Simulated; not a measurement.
# VMoS5: what a guessed cell relaxes into, part 2 of 4

Where does this trial cell of VMoS5 go when cell and atoms are let free?

DFT PBE, scalar-relativistic, plane waves, PAW.

## 3. Rough relaxation on the coarse mesh

The input, input.yaml:

```yaml
crystal:
  lattice:
    - [4.32695306, 0.0, 0.0]
    - [0.0, 4.32695306, 0.0]
    - [0.0, 0.0, 7.73507285]
  atoms:
    - { symbol: V, position: [0.5, 0.5, 0.0], spin: -2.0 }
    - { symbol: Mo, position: [0.0, 0.0, 0.5], spin: 1.0 }
    - { symbol: S, position: [0.0, 0.5, 0.29577899] }
    - { symbol: S, position: [0.0, 0.5, 0.70422101] }
    - { symbol: S, position: [0.5, 0.0, 0.29577899] }
    - { symbol: S, position: [0.5, 0.0, 0.70422101] }
    - { symbol: S, position: [0.0, 0.0, 0.0] }
basis:
  ecutwfc: 420
kpoints:
  mp_grid: { grid: [4, 4, 2] }
hamiltonian:
  xc: pbe
scf:
  occupations: { method: gaussian, width: 0.1 }
  lower_state_search: "off"
output:
  forces: true
  stress: true
  eigenvalues: true
  populations: true
magnetization:
  spin_polarized: true
relax:
  adjacent_minimum: "off"
  f_tol: 0.04
  max_steps: 70
  cell: { stress_tol: 0.4 }
```

Run with:

```bash
$ dft run input.yaml --threads 1 --pin off --max-ram 2560MiB --backend cpu --events-out ev --progress --plain --runs-dir out
```

Standard output:

```text
Warning: RAYON_NUM_THREADS=1 ignored (pool sized by the plan → 1); use --threads N
Engine: dft, x86_64-unknown-linux-gnu
Pseudopotentials: kind: paw
Pseudopotential: V, paw, valence charge 13, recommended cutoff 420 eV (normal), V.paw
Pseudopotential: Mo, paw, valence charge 14, recommended cutoff 420 eV (normal), Mo.paw
Pseudopotential: S, paw, valence charge 6, recommended cutoff 420 eV (normal), S.paw
Functional definition: PBE
  parameter kappa = 0.804
  parameter beta = 0.06672455060314922
  exchange = pbe_x(kappa = kappa, mu = beta*pi^2/3)
  correlation = pbe_c(beta = beta)
Crystal: 7 atoms, lattice volume = 144.820 Å³
Basis set: ecut = 420 eV, 2825 PW (Γ), exchange–correlation on 60×60×108 points (8 copies of the dense FFT grid, shifted against one another)
Bands: 37, of which v1, the nominal top of the filled ones, is band 29 counted from 1 (28 counted from 0)
Symmetry: 16 space group operations
Space group: P4/mmm (ITA 123), of the structure as read, at distance tolerance 5.3e-5 Å
Magnetic group: BNS 123.339 (UNI 999), of the structure as read, at distance tolerance 5.3e-5 Å
k-points: 12 of 32
Non-local potential: V, projectors of the file, l = 0: 3, l = 1: 2, l = 2: 3, l = 3: 1
Non-local potential: Mo, projectors of the file, l = 0: 3, l = 1: 2, l = 2: 2, l = 3: 1
Non-local potential: S, projectors of the file, l = 0: 2, l = 1: 2, l = 2: 2
PAW form: soft (Blöchl's): semilocal exchange-correlation on the pseudo side does not see the compensation charge
PAW one-centre angular grid: V, 590 points (default); XC on 64 Gauss nodes
PAW one-centre angular grid: Mo, 590 points (default); XC on 64 Gauss nodes
PAW one-centre angular grid: S, 110 points (default); XC on 64 Gauss nodes
Initial density: superposition of atomic densities (chi_scale 0.1, normalization cell, long waves kept (reshape's long-wave potential 0.34 eV rms))
Starting moments: Σ|m| = 3 μB on 2 of 7 sites
Initial wavefunctions: pseudopotential atomic-orbital guess
Functional: x = pbe(κ = 0.804, μ = 0.2195149727645171), c = pbe(β = 0.06672455060314922)
SCF iter   1: F=—  HF=-12392.953405 eV  |F-HF|=—  |Δ(HF+E_count)|=         —  Δρ=1.88e-1 (↑1.88e-1 ↓1.31e-1)  dr2=3.77e2  dr2_m=1.21e0  M=-0.917 μB ∫|m|=1.206 μB  β_m=0.30  ethr=3.10e-3  ⟨swp⟩=5.7  Hψ=3317  notcnv=0
preconditioner: auto → Kerker (q_TF=auto, 2.336 Å⁻¹)  [metal: Δε(μ)=0.019 eV  Ē_g=6.663 eV  σ=0.100 eV  W_gap=0.10  n_scr=36 (ndim 8)  ℏωp=19.8 eV  f_vac=0.002  D(μ)=9.76/eV (n_scr^D=108)]
spin=Collinear: Kerker preconditioning applied to the charge; magnetization (m = ρ↑ − ρ↓) channel mixes plain (no charge-response kernel on spin).
SCF iter   2: F=—  HF=-12392.982404 eV  |F-HF|=—  |Δ(HF+E_count)|=   2.90e-2  Δρ=1.46e-1 (↑6.93e-2 ↓1.46e-1)  dr2=9.64e1  dr2_m=2.35e0  M=0.798 μB ∫|m|=0.956 μB  β_m=0.30  ethr=3.10e-3  ⟨swp⟩=5.1  Hψ=2718  notcnv=0  defer=55
SCF iter   3: F=—  HF=-12379.671979 eV  |F-HF|=—  |Δ(HF+E_count)|=    1.33e1  Δρ=1.03e-1 (↑5.08e-2 ↓1.03e-1)  dr2=5.51e1  dr2_m=1.07e0  M=1.009 μB ∫|m|=1.270 μB  β_m=0.30  ethr=3.10e-3  ⟨swp⟩=4.1  Hψ=2183  notcnv=0  defer=48
SCF iter   4: F=—  HF=-12382.501507 eV  |F-HF|=—  |Δ(HF+E_count)|=    2.83e0  Δρ=1.52e-1 (↑1.52e-1 ↓1.41e-1)  dr2=2.65e2  dr2_m=1.79e-1  M=-0.636 μB ∫|m|=1.072 μB  β_m=0.30  ethr=3.10e-3  ⟨swp⟩=3.7  Hψ=2651  notcnv=0  defer=42
SCF iter   5: F=—  HF=-12375.387418 eV  |F-HF|=—  |Δ(HF+E_count)|=    7.11e0  Δρ=4.03e-2 (↑1.38e-2 ↓4.03e-2)  dr2=5.58e0  dr2_m=7.44e-1  M=-0.687 μB ∫|m|=2.786 μB  β_m=1.00  ethr=3.10e-3  ⟨swp⟩=2.8  Hψ=1912  notcnv=0  defer=44
SCF iter   6: F=—  HF=-12376.046726 eV  |F-HF|=—  |Δ(HF+E_count)|=   6.59e-1  Δρ=6.96e-2 (↑2.26e-2 ↓6.96e-2)  dr2=2.64e1  dr2_m=1.47e0  M=-2.190 μB ∫|m|=3.904 μB  β_m=0.30  ethr=3.10e-3  ⟨swp⟩=2.5  Hψ=1307  notcnv=0  defer=34
SCF iter   7: F=—  HF=-12385.445111 eV  |F-HF|=—  |Δ(HF+E_count)|=    9.40e0  Δρ=1.86e-1 (↑1.86e-1 ↓1.45e-1)  dr2=2.56e2  dr2_m=6.75e-1  M=0.225 μB ∫|m|=2.155 μB  β_m=0.30  ethr=3.10e-3  ⟨swp⟩=3.1  Hψ=2049  notcnv=0  defer=37
SCF iter   8: F=—  HF=-12375.670667 eV  |F-HF|=—  |Δ(HF+E_count)|=    9.77e0  Δρ=2.37e-2 (↑2.36e-2 ↓2.37e-2)  dr2=4.80e0  dr2_m=5.82e-2  M=0.076 μB ∫|m|=3.235 μB  β_m=1.00  ethr=3.10e-3  ⟨swp⟩=3.2  Hψ=2134  notcnv=0  defer=44
SCF iter   9: F=—  HF=-12378.511355 eV  |F-HF|=—  |Δ(HF+E_count)|=    2.84e0  Δρ=1.22e-1 (↑7.36e-2 ↓1.22e-1)  dr2=1.04e2  dr2_m=1.03e0  M=-1.359 μB ∫|m|=3.538 μB  β_m=0.30  ethr=3.10e-3  ⟨swp⟩=2.8  Hψ=1956  notcnv=0  defer=41
SCF iter  10: F=—  HF=-12375.708443 eV  |F-HF|=—  |Δ(HF+E_count)|=    2.80e0  Δρ=4.27e-2 (↑1.10e-2 ↓4.27e-2)  dr2=3.01e0  dr2_m=9.28e-1  M=-1.090 μB ∫|m|=4.569 μB  β_m=1.00  ethr=3.10e-3  ⟨swp⟩=2.7  Hψ=1945  notcnv=0  defer=41
SCF iter  11: F=—  HF=-12375.701058 eV  |F-HF|=—  |Δ(HF+E_count)|=   7.38e-3  Δρ=8.96e-3 (↑4.65e-3 ↓8.96e-3)  dr2=5.42e-1  dr2_m=1.41e-2  M=-0.896 μB ∫|m|=4.861 μB  β_m=1.00  ethr=3.10e-3  ⟨swp⟩=2.2  Hψ=1135  notcnv=0  defer=36
SCF iter  12: F=—  HF=-12375.982433 eV  |F-HF|=—  |Δ(HF+E_count)|=   2.81e-1  Δρ=5.39e-2 (↑1.05e-2 ↓5.39e-2)  dr2=8.97e0  dr2_m=9.62e-1  M=0.581 μB ∫|m|=4.127 μB  β_m=0.30  ethr=9.51e-4  ⟨swp⟩=3.0  Hψ=1604  notcnv=0  defer=44
SCF iter  13: F=—  HF=-12375.755284 eV  |F-HF|=—  |Δ(HF+E_count)|=   2.27e-1  Δρ=8.20e-3 (↑5.19e-3 ↓8.20e-3)  dr2=4.15e-1  dr2_m=1.11e-2  M=-0.198 μB ∫|m|=4.708 μB  β_m=0.30  ethr=9.51e-4  ⟨swp⟩=2.8  Hψ=1627  notcnv=0  defer=40
SCF iter  14: F=—  HF=-12375.765008 eV  |F-HF|=—  |Δ(HF+E_count)|=   9.72e-3  Δρ=8.79e-3 (↑3.56e-3 ↓8.79e-3)  dr2=7.98e-2  dr2_m=4.63e-2  M=-0.548 μB ∫|m|=4.928 μB  β_m=1.00  ethr=7.27e-4  ⟨swp⟩=2.2  Hψ=995  notcnv=0  defer=40
SCF iter  15: F=—  HF=-12375.769249 eV  |F-HF|=—  |Δ(HF+E_count)|=   4.24e-3  Δρ=3.37e-3 (↑1.30e-3 ↓3.37e-3)  dr2=4.98e-2  dr2_m=2.43e-3  M=-0.532 μB ∫|m|=5.031 μB  β_m=0.30  ethr=1.40e-4  ⟨swp⟩=2.2  Hψ=979  notcnv=0  defer=40
Mixer restart at iter 15: flushing history
spin-set hold released at iteration 15 (site moments' squared step at or under half its running peak, from the soft ceiling on): the magnetisation degrees of freedom join the quasi-Newton model from the next iteration; the mixer history was flushed
SCF iter  16: F=—  HF=-12375.785946 eV  |F-HF|=—  |Δ(HF+E_count)|=   1.67e-2  Δρ=6.65e-3 (↑1.63e-3 ↓6.65e-3)  dr2=1.22e-1  dr2_m=1.56e-2  M=-0.302 μB ∫|m|=4.934 μB  β_m=0.27  ethr=8.74e-5  ⟨swp⟩=2.2  Hψ=1032  notcnv=0  defer=41
SCF iter  17: F=—  HF=-12375.787415 eV  |F-HF|=—  |Δ(HF+E_count)|=   1.47e-3  Δρ=4.43e-3 (↑7.14e-4 ↓4.43e-3)  dr2=6.56e-2  dr2_m=5.54e-3  M=-0.531 μB ∫|m|=5.079 μB  β_m=0.11  ethr=8.74e-5  ⟨swp⟩=2.1  Hψ=1099  notcnv=0  defer=41
SCF iter  18: F=—  HF=-12375.790028 eV  |F-HF|=—  |Δ(HF+E_count)|=   2.61e-3  Δρ=1.80e-3 (↑6.06e-4 ↓1.80e-3)  dr2=9.90e-3  dr2_m=1.16e-3  M=-0.465 μB ∫|m|=5.061 μB  β_m=0.28  ethr=8.74e-5  ⟨swp⟩=1.0  Hψ=901  notcnv=0  defer=41
SCF iter  19: F=—  HF=-12375.797060 eV  |F-HF|=—  |Δ(HF+E_count)|=   7.03e-3  Δρ=7.06e-4 (↑4.66e-4 ↓7.06e-4)  dr2=4.63e-4  dr2_m=3.99e-4  M=-0.410 μB ∫|m|=5.100 μB  β_m=0.49  ethr=1.74e-5  ⟨swp⟩=1.3  Hψ=892  notcnv=0  defer=41
SCF iter  20: F=—  HF=-12375.797576 eV  |F-HF|=—  |Δ(HF+E_count)|=   5.16e-4  Δρ=2.49e-4 (↑2.15e-4 ↓2.49e-4)  dr2=1.24e-4  dr2_m=4.96e-5  M=-0.381 μB ∫|m|=5.123 μB  β_m=0.71  ethr=8.13e-7  ⟨swp⟩=2.0  Hψ=1453  notcnv=0  defer=41
SCF iter  21: F=—  HF=-12375.797680 eV  |F-HF|=—  |Δ(HF+E_count)|=   1.04e-4  Δρ=1.97e-4 (↑1.45e-4 ↓1.97e-4)  dr2=1.15e-4  dr2_m=2.62e-5  M=-0.369 μB ∫|m|=5.136 μB  β_m=0.86  ethr=2.17e-7  ⟨swp⟩=2.0  Hψ=1318  notcnv=0  defer=41
SCF iter  22: F=—  HF=-12375.797708 eV  |F-HF|=—  |Δ(HF+E_count)|=   2.82e-5  Δρ=2.21e-4 (↑3.59e-5 ↓2.21e-4)  dr2=1.21e-4  dr2_m=1.69e-5  M=-0.363 μB ∫|m|=5.141 μB  β_m=0.87  ethr=2.01e-7  ⟨swp⟩=2.2  Hψ=1205  notcnv=0  defer=41
SCF iter  23: F=—  HF=-12375.797698 eV  |F-HF|=—  |Δ(HF+E_count)|=   9.86e-6  Δρ=2.20e-5 (↑1.26e-5 ↓2.20e-5)  dr2=3.62e-6  dr2_m=9.74e-8  M=-0.365 μB ∫|m|=5.145 μB  β_m=0.82  ethr=2.01e-7  ⟨swp⟩=1.3  Hψ=849  notcnv=0  defer=41
SCF iter  24: F=—  HF=-12375.797708 eV  |F-HF|=—  |Δ(HF+E_count)|=   9.92e-6  Δρ=2.00e-5 (↑9.21e-6 ↓2.00e-5)  dr2=1.81e-6  dr2_m=1.58e-7  M=-0.365 μB ∫|m|=5.145 μB  β_m=0.91  ethr=6.34e-9  ⟨swp⟩=1.8  Hψ=925  notcnv=0  defer=42
SCF iter  25: F=—  HF=-12375.797708 eV  |F-HF|=—  |Δ(HF+E_count)|=   7.22e-8  Δρ=1.25e-5 (↑3.25e-6 ↓1.25e-5)  dr2=5.84e-7  dr2_m=5.18e-8  M=-0.365 μB ∫|m|=5.144 μB  β_m=0.80  ethr=3.17e-9  ⟨swp⟩=1.2  Hψ=845  notcnv=0  defer=42
SCF iter  26: F=—  HF=-12375.797708 eV  |F-HF|=—  |Δ(HF+E_count)|=   2.70e-9  Δρ=6.23e-6 (↑7.59e-7 ↓6.23e-6)  dr2=1.10e-7  dr2_m=1.20e-8  M=-0.365 μB ∫|m|=5.144 μB  β_m=0.74  ethr=1.02e-9  ⟨swp⟩=1.1  Hψ=844  notcnv=0  defer=42
iter 27 did not close the SCF: its close was put off until two iterations running show no level that it waits for move by more than its bar (scf_convergence_deferred on its scf_iter line)
SCF iter  27: F=-12375.797708 eV  HF=-12375.797708 eV  |F-HF|=5.09e-9  |Δ(HF+E_count)|=   2.80e-9  Δρ=1.18e-6 (↑6.95e-7 ↓1.18e-6)  dr2=6.73e-9  dr2_m=7.27e-10  M=-0.365 μB ∫|m|=5.144 μB  β_m=0.84  ethr=1.75e-10  ⟨swp⟩=8.1  Hψ=2757  notcnv=0
iter 28 did not close the SCF: its close was put off until two iterations running show no level that it waits for move by more than its bar (scf_convergence_deferred on its scf_iter line)
SCF iter  28: F=-12375.797708 eV  HF=-12375.797708 eV  |F-HF|=4.06e-10  |Δ(HF+E_count)|=  4.26e-10  Δρ=3.91e-7 (↑2.10e-7 ↓3.91e-7)  dr2=7.27e-10  dr2_m=6.84e-11  M=-0.365 μB ∫|m|=5.144 μB  β_m=0.92  ethr=1.18e-11  ⟨swp⟩=1.4  Hψ=1857  notcnv=0
SCF iter  29: F=-12375.797708 eV  HF=-12375.797708 eV  |F-HF|=2.22e-10  |Δ(HF+E_count)|=  1.51e-10  Δρ=2.98e-7 (↑9.14e-8 ↓2.98e-7)  dr2=2.69e-10  dr2_m=2.81e-11  M=-0.365 μB ∫|m|=5.144 μB  ethr=1.28e-12  ⟨swp⟩=1.0  Hψ=2169  notcnv=0
the search or the solves at the SCF's close seem to have found levels that the self-consistency loop had missed (the run counts 1). By its estimate they hold under 1e-12 electrons; where the run keeps them, the occupations were computed again with them
SCF 1 converged in 29 iterations: F = -12375.797708 eV  dr2 = 2.69e-10
relax step   1: F+E_penalty+E_count = -12375.79770805 eV  Δ(F+E_penalty+E_count) = +0.000e0 eV  max|allowed force component| = 6.625e-1 eV/Å  Δτ_max = 0.0000 Å  P = -13.764 GPa  Ω = 144.820 Å³  (29 SCF iters, dr2 threshold 1.00e-7 eV, accepted)
[... from here on, the SCF cycles and remarks between the steps are left out, and one step in 2 is shown ...]
relax step   2: F+E_penalty+E_count = -12377.15419405 eV  Δ(F+E_penalty+E_count) = -1.356e0 eV  max|allowed force component| = 6.525e-3 eV/Å  Δτ_max = 0.0564 Å  P = -5.789 GPa  Ω = 125.571 Å³  energy of the carried Pulay correction = +1.600e-3 eV  (16 SCF iters, dr2 threshold 7.00e-7 eV, accepted)
relax step   4: F+E_penalty+E_count = -12377.44781361 eV  Δ(F+E_penalty+E_count) = -6.760e-2 eV  max|allowed force component| = 1.136e-1 eV/Å  Δτ_max = 0.0175 Å  P = +0.352 GPa  Ω = 114.789 Å³  energy of the carried Pulay correction = +2.600e-3 eV  (16 SCF iters, dr2 threshold 7.00e-7 eV, accepted)
relax step   6: F+E_penalty+E_count = -12377.67208932 eV  Δ(F+E_penalty+E_count) = -7.671e-2 eV  max|allowed force component| = 7.015e-2 eV/Å  Δτ_max = 0.0530 Å  P = -0.040 GPa  Ω = 119.444 Å³  energy of the carried Pulay correction = +2.158e-3 eV  (16 SCF iters, dr2 threshold 7.00e-7 eV, accepted)
relax step   8: F+E_penalty+E_count = -12377.82669517 eV  Δ(F+E_penalty+E_count) = -7.340e-2 eV  max|allowed force component| = 1.050e-2 eV/Å  Δτ_max = 0.0375 Å  P = +1.363 GPa  Ω = 122.616 Å³  energy of the carried Pulay correction = +1.866e-3 eV  (17 SCF iters, dr2 threshold 7.00e-7 eV, accepted)
relax step  10: F+E_penalty+E_count = -12377.88235222 eV  Δ(F+E_penalty+E_count) = -7.389e-3 eV  max|allowed force component| = 2.818e-2 eV/Å  Δτ_max = 0.0138 Å  P = -0.250 GPa  Ω = 127.783 Å³  energy of the carried Pulay correction = +1.404e-3 eV  (21 SCF iters, dr2 threshold 7.00e-7 eV, accepted)
relax step  12: F+E_penalty+E_count = -12377.88390209 eV  Δ(F+E_penalty+E_count) = -1.550e-3 eV  max|allowed force component| = 3.894e-3 eV/Å  Δτ_max = 0.0035 Å  P = -0.011 GPa  Ω = 127.633 Å³  energy of the carried Pulay correction = +1.418e-3 eV  (13 SCF iters, accepted)
relax step  14: F+E_penalty+E_count = -12377.99612818 eV  Δ(F+E_penalty+E_count) = -3.387e-2 eV  max|allowed force component| = 4.148e-2 eV/Å  Δτ_max = 0.0110 Å  P = +0.567 GPa  Ω = 128.793 Å³  energy of the carried Pulay correction = -1.557e-4 eV  (10 SCF iters, dr2 threshold 7.00e-7 eV, accepted)
relax step  16: F+E_penalty+E_count = -12378.06394004 eV  Δ(F+E_penalty+E_count) = -2.840e-2 eV  max|allowed force component| = 1.033e-2 eV/Å  Δτ_max = 0.0301 Å  P = +0.594 GPa  Ω = 134.061 Å³  energy of the carried Pulay correction = -8.249e-4 eV  (15 SCF iters, dr2 threshold 7.00e-7 eV, accepted)
relax step  18: F+E_penalty+E_count = -12378.07672827 eV  Δ(F+E_penalty+E_count) = -1.884e-3 eV  max|allowed force component| = 9.967e-3 eV/Å  Δτ_max = 0.0160 Å  P = +0.098 GPa  Ω = 139.313 Å³  energy of the carried Pulay correction = -1.445e-3 eV  (14 SCF iters, accepted)
relax step  19: F+E_penalty+E_count = -12378.08645654 eV  Δ(F+E_penalty+E_count) = -9.728e-3 eV  max|allowed force component| = 9.753e-3 eV/Å  Δτ_max = 0.0000 Å  P = +0.219 GPa  Ω = 139.313 Å³  stress off target by 3.90e-1 GPa  SCF on the basis re-selected at this cell (its energy is not comparable with the rows above)  (11 SCF iters)
[... 1 line left out ...]
SCF converged after 11 iterations
Magnetization: -3.1309 μB (26.9346 up, 30.0654 down)
Absolute magnetization: 3.4189 μB (∫|ρ↑−ρ↓|, with the PAW one-centre terms)
Spin contamination: 0.0786 ħ² per cell (⟨S²⟩ above its minimum at these occupations)
Per-site moments (μB) at R_I (Å): [(-2.3586369736402832, 1.0380113104157604), (-0.2037846858035966, 1.0308398546159547), (-0.012477839779876376, 1.0308398546159547), (-0.01247783977987645, 1.0308398546159556), (-0.012477839779876517, 1.0308398546159547), (-0.012477839779876548, 1.0308398546159556), (0.11960956830044231, 1.0380113104157604)]
Free energy (F): -12378.086457 eV
Harris-Foulkes:  -12378.086457 eV  (|F-HF|=2.75e-9)
Internal energy: -12378.048506 eV  (E = F + TS)
E sigma→0 (E₀):  -12378.067481 eV
Entropy (-TS):   -0.037951 eV (-5.422 meV/atom)
Fermi energy:    8.713143 eV
--- Per-component energies (eV) ---
  E_band       = -444.049364
  E_kinetic    = 1307.666933
  E_local      = -4201.168898  (includes V_loc(G=0)·N_el)
  E_nonlocal   = 249.048546
  E_hartree    = 1699.799296
  E_xc         = -796.041479
  E_vxc        = -827.098346  (∫ρ·V_xc dr)
  E_paw        = -7319.196473  (= ΣΔE_a)
  E_vpaw       = -372.096636  (= ΣTr[D̂ρ^β])
  E_aug_tail   = 0.000326  (compensation charges beyond the density's cutoff)
  E_ewald      = -3318.156758
  E_smearing   = -0.037951  (= −TS)
  E_closure    = 0.000000  (closes the sum)
  Σ components = -12378.086457   (vs F -12378.086457, Δ=0.00e0)
--- Forces (eV/Å), atoms counted from 1 ---
  atom   1  V      0.00000000     0.00000000     0.00000000
  atom   2  Mo    -0.00000000     0.00000000     0.00000000
  atom   3  S      0.00000000     0.00000000    -0.00975328
  atom   4  S      0.00000000     0.00000000     0.00975328
  atom   5  S      0.00000000     0.00000000    -0.00975328
  atom   6  S      0.00000000     0.00000000     0.00975328
  atom   7  S      0.00000000     0.00000000     0.00000000
  max |Σ_I F_I| component: 1.73e-17 eV/Å
--- Stress (GPa, compression-positive) ---
        0.133456       0.000000       0.000000
        0.000000       0.133456       0.000000
        0.000000       0.000000       0.389549
  P = ⅓ Tr σ = 0.2188 GPa (2.188 kbar)
--- Band table (eV; the first three rows and the last of 24) ---
[... 4 lines left out ...]
--- Relaxed structure (17 steps of the walk, 16 accepted, 2 SCFs on fresh bases) ---
  F+E_penalty+E_count = -12378.08645654 eV   max|allowed force component| = 9.753e-3 eV/Å   (the final SCF, on the basis selected at the relaxed cell)
  cell:  # Å, volume = 139.3135 Å³
    - [3.558714358997909, -5.950831846995143e-34, 0.0]
    - [1.9439384033517464e-33, 3.558714358997909, 0.0]
    - [0.0, 0.0, 11.000357868796259]
  atoms:
    - { symbol: V, position: [0.49999999999999994, 0.49999999999999994, -2.7232451147692726e-19] }
    - { symbol: Mo, position: [-3.1494850412930477e-34, -1.9717813091723075e-34, 0.49999999999999994] }
    - { symbol: S, position: [2.108267273698375e-34, 0.49999999999999994, 0.3404884203052429] }
    - { symbol: S, position: [3.769570956560247e-34, 0.49999999999999994, 0.6595115796947572] }
    - { symbol: S, position: [0.49999999999999994, -5.269426273740695e-35, 0.3404884203052429] }
    - { symbol: S, position: [0.49999999999999994, 3.4152538894147793e-35, 0.6595115796947572] }
    - { symbol: S, position: [-4.0023049852425494e-34, 9.491921991562606e-35, -2.7232451147692726e-19] }
--- Löwdin populations: 7 sites ---
  site symbol       q [e]    m [muB]
     0      V     12.2091    -2.9591
     1     Mo     13.7329    -0.2754
     2      S      5.9815    -0.0145
     3      S      5.9815    -0.0145
     4      S      5.9815    -0.0145
     5      S      5.9815    -0.0145
     6      S      6.6358     0.2004
  spilling = 0.008705 (of n_electrons = 57.000000)
```

Run time: 3.5 min. Hardware: 1 thread of AMD EPYC 7B13 (Zen 3), shared host; peak memory 0.55 GiB.

The steps of the relaxation:

```
step  E - E(step 1) (eV/cell)  largest force component (eV/Å)  pressure (GPa)  volume (Å³)
   1                   0.0000                          0.6625          -13.76       144.82
   2                  -1.3565                          0.0065           -5.79       125.57
   3                  -1.5825                          0.2534            3.53       112.08
   4                  -1.6501                          0.1136            0.35       114.79
   5                  -1.7977                          0.1620           -0.13       117.20
   6                  -1.8744                          0.0701           -0.04       119.44
   7                  -1.9556                          0.0051            0.79       121.04
   8                  -2.0290                          0.0105            1.36       122.62
   9                  -2.0773                          0.0191            0.28       126.57
  10                  -2.0846                          0.0282           -0.25       127.78
  11                  -2.0839                          0.0650            0.35       127.88
  12                  -2.0862                          0.0039           -0.01       127.63
  13                  -2.1645                          0.0019            0.76       127.63
  14                  -2.1984                          0.0415            0.57       128.79
  15                  -2.2378                          0.0193            0.24       132.07
  16                  -2.2662                          0.0103            0.59       134.06
  17                  -2.2771                          0.0153           -0.10       138.02
  18                  -2.2790                          0.0100            0.10       139.31
  19                  -2.2887                          0.0098            0.22       139.31
```

Step 1 is the start. Steps 13, 19 each repeat the geometry before them on a plane-wave basis chosen anew, so the energy can jump there without any move. Step 11 was tried and not accepted.

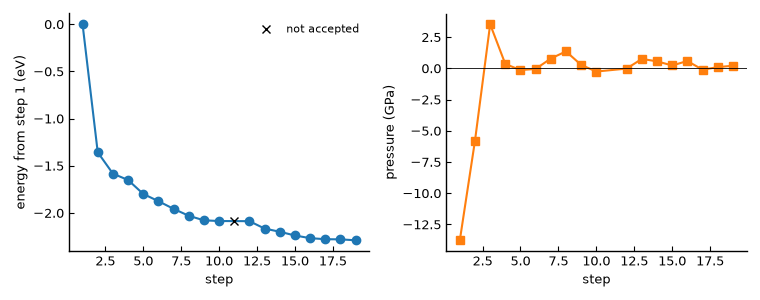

Energy and pressure along the relaxation.

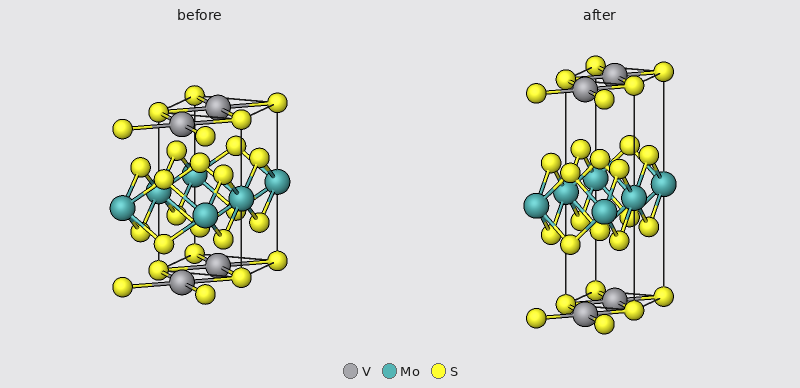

Before and after, at one scale.

|  | before | after | change |
| --- | --- | --- | --- |
| a (Å) | 4.327 | 3.559 | -17.8 % |
| b (Å) | 4.327 | 3.559 | -17.8 % |
| c (Å) | 7.735 | 11.000 | +42.2 % |
| volume (Å³/atom) | 20.69 | 19.90 | -3.8 % |
| shortest distance (Å) | 2.679 | 2.499 | -6.7 % |
| space group (0.01 Å) | P4/mmm | P4/mmm | same |

The run keeps the 16 symmetry operations of the start, so it could not have lowered the symmetry.

Per atom:

| atom | moment in the atom's sphere (μB) | Löwdin electrons |
| --- | --- | --- |
| V1 | -2.36 | 12.21 |
| Mo2 | -0.20 | 13.73 |
| S3 | -0.01 | 5.98 |
| S4 | -0.01 | 5.98 |
| S5 | -0.01 | 5.98 |
| S6 | -0.01 | 5.98 |
| S7 | 0.12 | 6.64 |

The Löwdin counts miss 0.50 of the 57 electrons, which the atomic orbitals do not span, so they are no charges.

(Continued in part 3 of 4.)
